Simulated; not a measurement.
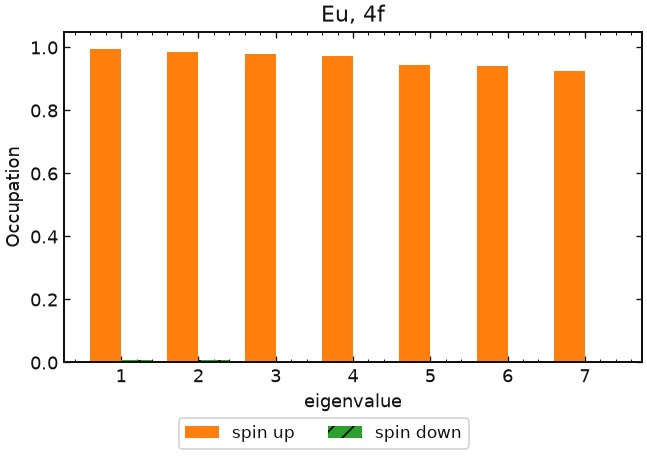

Eigenvalues of the local occupation matrix of the f shell (Löwdin-orthogonalised atomic projectors).

Input of the run:

```
crystal:
  lattice:
    - [7.62400756, 0.0, 0.0]
    - [0.0, 4.67207908, 0.0]
    - [0.0, 0.0, 7.98113135]
  atoms:
    - { symbol: Eu, position: [0.49115035, 0.75, 0.19665145], spin: 7.0 }
    - { symbol: Eu, position: [0.00884965, 0.25, 0.69665145], spin: 7.0 }
    - { symbol: Eu, position: [0.99115035, 0.75, 0.30334855], spin: 7.0 }
    - { symbol: Eu, position: [0.50884965, 0.25, 0.80334855], spin: 7.0 }
    - { symbol: Pt, position: [0.80410923, 0.25, 0.08547523] }
    - { symbol: Pt, position: [0.30410923, 0.25, 0.41452477] }
    - { symbol: Pt, position: [0.69589077, 0.75, 0.58547523] }
    - { symbol: Pt, position: [0.19589077, 0.75, 0.91452477] }
    - { symbol: Sb, position: [0.68484296, 0.25, 0.40993736] }
    - { symbol: Sb, position: [0.18484296, 0.25, 0.09006264] }
    - { symbol: Sb, position: [0.31515704, 0.75, 0.59006264] }
    - { symbol: Sb, position: [0.81515704, 0.75, 0.90993736] }
basis:
  ecutwfc: 420
kpoints:
  mp_grid: { grid: [4, 4, 2] }
hamiltonian:
  xc: pbesol
scf:
  occupations: { method: gaussian, width: 0.1 }
  lower_state_search: "off"
output:
  forces: true
  stress: true
  eigenvalues: true
  populations: true
  hubbard: { sites: [{ species: Eu, l: f }] }
magnetization:
  spin_polarized: true
```

Command:
```bash
dft run input.yaml --threads 8 --pin off --max-ram 14336MiB --backend cpu --events-out ev --progress --plain --runs-dir out
```

Q: What configuration do these occupations show?

A: Counting eigenvalues over 0.6 as filled, Eu has 7 filled f states (f⁷), 7 up and 0 down; the eigenvalues sum to 6.8.

The run may have settled in a state above the lowest, so this need not be the ground state. The k mesh is coarse for this system. Spin-orbit coupling is left out, which matters for Pt and Eu. Open shells can settle in several states, and this one need not be the lowest.

A run of the PBEsol single point behind this (12 atoms in its input) took 28 s of wall time on 8 threads of Arm Neoverse V2, with a peak memory of 2.4 GiB. The host was shared, and the program was a development build.
